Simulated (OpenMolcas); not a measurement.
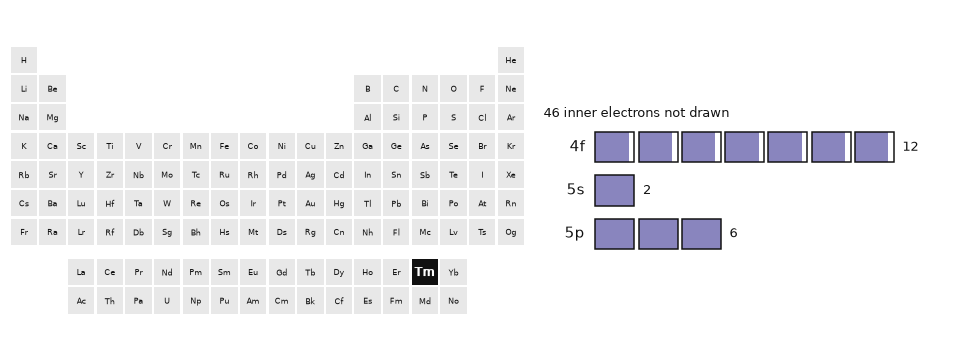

Left, the place of thulium in the periodic table; right, the outer shells of the leading configuration of the lowest level: a box for each of the 2l + 1 orbitals, shaded by the share of the shell that is filled, with the electron count at the right.

Multiconfigurational calculation: Tm³⁺ (part 1 of 2)

System: Tm³⁺, among 6 point charges of −1 e at 2.33 Å, trigonal antiprism (D3d), axial distortion 0.88, whose field is part of the energies.
Method: state-averaged CASSCF, active space 12 electrons in the shell 4f, basis ANO-RCC-VTZP, DKH2 scalar Hamiltonian, spin-orbit coupling by RASSI with atomic mean-field integrals (OpenMolcas).

## The input
```
&GATEWAY
Coord
1

Tm 0.0 0.0 0.0
Basis=ANO-RCC-VTZP
Group=XYZ
NoMove
AngMom=0.0 0.0 0.0
AMFI
XField
3 Angstrom 0
0.000000 1.736073 1.554011 -1.000000
1.503484 -0.868037 1.554011 -1.000000
1.503484 0.868037 -1.554011 -1.000000
&SEWARD
&RASSCF
FileOrb=start.orb
Symmetry=1
Spin=3
nActEl=12 0 0
Inactive=15 12
Ras2=0 7
CIRoot=21 21 1
SDav=21
CIMx=300
Iter=120 100
PrWF=0.3
OrbListing=Nothing
MaxOrb=0
>>> COPY $Project.JobIph JOB001
&RASSCF
FileOrb=start.orb
Symmetry=1
Spin=1
nActEl=12 0 0
Inactive=15 12
Ras2=0 7
CIRoot=28 28 1
SDav=28
CIMx=300
Iter=120 100
PrWF=0.3
OrbListing=Nothing
MaxOrb=0
CIOnly
>>> COPY $Project.JobIph JOB002
&RASSI
NrOfJobIphs=2 21 27
1 2 3 4 5 6 7 8 9 10 11 12 13 14 15 16 17 18 19 20 21
1 2 3 4 5 6 7 8 9 10 11 12 13 14 15 16 17 18 19 20 21 22 23 24 25 26 27
IphNames
JOB001
JOB002
EJob
SpinOrbit
DIPRint=1.0
SOCoupling=1000.0
Subsets=2
Property=9
'ANGMOM' 1 'ANGMOM' 2 'ANGMOM' 3 'MLTPL  1' 1 'MLTPL  1' 2 'MLTPL  1' 3
'AMFI' 1 'AMFI' 2 'AMFI' 3
SOProperty=3
'ANGMOM' 1 'ANGMOM' 2 'ANGMOM' 3
```

The file start.orb holds starting orbitals from an earlier step. A driver script formed the levels outside the program, from RASSI's spin-orbit matrix and the active-space energies, averaged over the components of each term or state.

Command:
```bash
OMP_NUM_THREADS=1 MOLCAS_MEM=2252 MOLCAS_PROJECT=a pymolcas a.inp > a.log  # once for each step of the input, in one work folder
```

## The program's output (extracts)
```
--- SEWARD ---
Basis set label: TM.ANO-RCC...8S7P5D3F2G1H.

      Electronic valence basis set:
      ------------------
      Associated Effective Charge  69.000000 au
      Associated Actual Charge     69.000000 au
      Nuclear Model: Point charge

      Shell  nPrim  nBasis  Cartesian Spherical Contaminant
         s      25       8        X
         p      22       7        X
         d      15       5                 X
         f      11       3                 X
         g       4       2                 X
         h       2       1                 X
                  Relativistic Douglas-Kroll-Hess integrals:
                    - DKH order of Hamiltonian: 2
                    - DKH order of Properties : 0
                  Atomic mean-field integrals
--- RASSCF ---
Wave function specifications:
      -----------------------------

      Number of closed shell electrons          54
      Number of electrons in active shells      12
      Max number of holes in RAS1 space          0
      Max nr of electrons in RAS3 space          0
      Number of inactive orbitals               27
      Number of active orbitals                  7
      Number of secondary orbitals              70
      Spin quantum number                      1.0
      State symmetry                             1
Orbital specifications:
      -----------------------

      Symmetry species                           1   2
                                                ag  au
      Frozen orbitals                            0   0
      Inactive orbitals                         15  12
      Active orbitals                            0   7
      RAS1 orbitals                              0   0
      RAS2 orbitals                              0   7
      RAS3 orbitals                              0   0
      Secondary orbitals                        36  34
      Deleted orbitals                           0   0
      Number of basis functions                 51  53
      Number of CSFs                            21
      Number of root(s) required                21
      Iter CI   SX   CI       RASSCF       Energy    max ROT     max BLB   max BLB  Level Ln srch  Step   QN
          iter iter root      energy       change     param      element    value   shift minimum  type update
 Nr of preliminary CI iterations:   1
      Total energies have been shifted. Add               -13000.00 au
        1   1   11    0  -557.25855601    0.00E+00  -7.23E-02   15  31 2  4.30E-01*  0.04   0.00    SX    NO
        2   1   14    0  -557.28982896   -3.13E-02* -7.44E-02   19  35 2 -4.36E-01*  0.00   0.00    SX    NO
        3   1   11    0  -557.23379991    5.60E-02*  7.81E-02   19  35 2  5.37E-01*  0.05   0.00    SX    NO
        4   1   14    0  -557.22475008    9.05E-03* -8.38E-02   19  35 2 -5.18E-01*  0.00   0.00    SX    NO
        5   1   10    0  -557.16972521    5.50E-02* -2.61E-02   19  35 2  6.17E-01*  0.08   0.48    LS   YES
        6   1   12    0  -557.39708648   -2.27E-01* -3.44E-02   19  35 2  2.48E-01*  0.00   1.68    SX   YES
        7   1   13    0  -557.41458334   -1.75E-02* -2.83E-02   19  35 2 -1.87E-01*  0.00   0.56    SX   YES
        8   1   12    0  -557.41913017   -4.55E-03*  2.64E-02   19  35 2  1.76E-01*  0.00   0.52    SX   YES
        9   1   13    0  -557.42318137   -4.05E-03*  2.45E-02   19  35 2 -1.55E-01*  0.00   0.52    SX   YES
       10   1   12    0  -557.42425654   -1.08E-03* -2.37E-02   19  35 2  1.54E-01*  0.00   0.51    SX   YES
       11   1   13    0  -557.42604087   -1.78E-03*  2.29E-02   19  35 2 -1.43E-01*  0.00   0.51    SX   YES
       12   1   12    0  -557.42623004   -1.89E-04* -2.25E-02   19  35 2  1.45E-01*  0.00   0.50    SX   YES
       13   1   13    0  -557.42727974   -1.05E-03*  2.22E-02   19  35 2 -1.37E-01*  0.00   0.51    SX   YES
       14   1   12    0  -557.42713529    1.44E-04*  1.60E-02   19  35 2  1.41E-01*  0.00   0.50    SX   YES
       15   1   12    0  -557.43894623   -1.18E-02*  4.81E-03   19  35 2 -6.07E-02*  0.00   0.69    QN   YES
       16   1    8    0  -557.44176202   -2.82E-03*  1.65E-04   19  42 2  8.41E-04*  0.00   0.99    QN   YES
       17   1    8    0  -557.44176381   -1.80E-06* -3.18E-05   15  18 1 -1.85E-04*  0.00   1.10    QN   YES
       18   1    5    0  -557.44176387   -5.27E-08* -1.98E-06    9  18 1  2.31E-05   0.00   1.03    QN   YES
       19   1    3    0  -557.44176387   -1.87E-10  -1.99E-07    9  18 1  1.65E-06   0.00   1.18    QN   YES
      Convergence after 19 iterations
       20   1    3    0  -557.44176387   -7.28E-12  -1.99E-07   15  24 2  1.43E-07   0.00   1.18    QN   YES
      Natural orbitals and occupation numbers for root  1
      sym 2:   2.000000   1.700202   1.341943   1.957855   1.341943   1.700202   1.957855
      Natural orbitals and occupation numbers for root  2
      sym 2:   2.000000   1.402189   1.611860   1.985951   1.611860   1.402189   1.985951
      Natural orbitals and occupation numbers for root  3
      sym 2:   2.000000   1.628200   1.392068   1.979733   1.628200   1.392068   1.979733
::    RASSCF root number  1 Total energy: -13557.48025411
::    RASSCF root number  2 Total energy: -13557.47998089
::    RASSCF root number  3 Total energy: -13557.47998089
::    RASSCF root number  4 Total energy: -13557.47924286
::    RASSCF root number  5 Total energy: -13557.47924286
::    RASSCF root number  6 Total energy: -13557.47826541
::    RASSCF root number  7 Total energy: -13557.47814652
::    RASSCF root number  8 Total energy: -13557.47708051
::    RASSCF root number  9 Total energy: -13557.47708051
::    RASSCF root number 10 Total energy: -13557.47620745
::    RASSCF root number 11 Total energy: -13557.47620745
::    RASSCF root number 12 Total energy: -13557.44264185
::    RASSCF root number 13 Total energy: -13557.44263237
::    RASSCF root number 14 Total energy: -13557.44161212
::    RASSCF root number 15 Total energy: -13557.44161212
::    RASSCF root number 16 Total energy: -13557.44121358
::    RASSCF root number 17 Total energy: -13557.44121358
::    RASSCF root number 18 Total energy: -13557.44116455
::    RASSCF root number 19 Total energy: -13557.30906606
::    RASSCF root number 20 Total energy: -13557.30906606
::    RASSCF root number 21 Total energy: -13557.30512947
--- RASSCF ---
Wave function specifications:
      -----------------------------

      Number of closed shell electrons          54
      Number of electrons in active shells      12
      Max number of holes in RAS1 space          0
      Max nr of electrons in RAS3 space          0
      Number of inactive orbitals               27
      Number of active orbitals                  7
      Number of secondary orbitals              70
      Spin quantum number                      0.0
      State symmetry                             1
Orbital specifications:
      -----------------------

      Symmetry species                           1   2
                                                ag  au
      Frozen orbitals                            0   0
      Inactive orbitals                         15  12
      Active orbitals                            0   7
      RAS1 orbitals                              0   0
      RAS2 orbitals                              0   7
      RAS3 orbitals                              0   0
      Secondary orbitals                        36  34
      Deleted orbitals                           0   0
      Number of basis functions                 51  53
      Number of CSFs                            28
      Number of root(s) required                28
      Iter CI   SX   CI       RASSCF       Energy    max ROT     max BLB   max BLB  Level Ln srch  Step   QN
          iter iter root      energy       change     param      element    value   shift minimum  type update
 Nr of preliminary CI iterations:   1
        1   1    0    0-13557.35587317    0.00E+00   0.00E+00   14  30 2 -7.76E-03*  0.00   0.00    SX    NO
      Natural orbitals and occupation numbers for root  1
      sym 2:   1.987019   1.426452   1.984281   1.909266   1.984281   1.426452   1.282250
      Natural orbitals and occupation numbers for root  2
      sym 2:   1.945132   1.244179   1.945089   2.000000   1.809977   1.244877   1.810747
      Natural orbitals and occupation numbers for root  3
      sym 2:   1.952358   1.369578   1.977768   1.903087   1.958641   1.160762   1.677806
::    RASSCF root number  1 Total energy: -13557.43761163
::    RASSCF root number  2 Total energy: -13557.43750410
::    RASSCF root number  3 Total energy: -13557.43750410
::    RASSCF root number  4 Total energy: -13557.43661590
::    RASSCF root number  5 Total energy: -13557.43661590
::    RASSCF root number  6 Total energy: -13557.43632406
::    RASSCF root number  7 Total energy: -13557.43632406
::    RASSCF root number  8 Total energy: -13557.43615904
::    RASSCF root number  9 Total energy: -13557.43599638
::    RASSCF root number 10 Total energy: -13557.35100551
::    RASSCF root number 11 Total energy: -13557.35100551
::    RASSCF root number 12 Total energy: -13557.34889234
::    RASSCF root number 13 Total energy: -13557.34889234
::    RASSCF root number 14 Total energy: -13557.34762577
::    RASSCF root number 15 Total energy: -13557.32475094
::    RASSCF root number 16 Total energy: -13557.32459694
::    RASSCF root number 17 Total energy: -13557.32459694
::    RASSCF root number 18 Total energy: -13557.32412827
::    RASSCF root number 19 Total energy: -13557.32412827
::    RASSCF root number 20 Total energy: -13557.32334787
::    RASSCF root number 21 Total energy: -13557.32326780
::    RASSCF root number 22 Total energy: -13557.32204579
::    RASSCF root number 23 Total energy: -13557.32204579
::    RASSCF root number 24 Total energy: -13557.32018067
::    RASSCF root number 25 Total energy: -13557.32018067
::    RASSCF root number 26 Total energy: -13557.31746739
::    RASSCF root number 27 Total energy: -13557.31746734
::    RASSCF root number 28 Total energy: -13557.09816752
```

(Continued in part 2.) Outcome of the run: converged.

The OpenMolcas run behind this took 13 s (wall time) on one thread (processor not recorded).
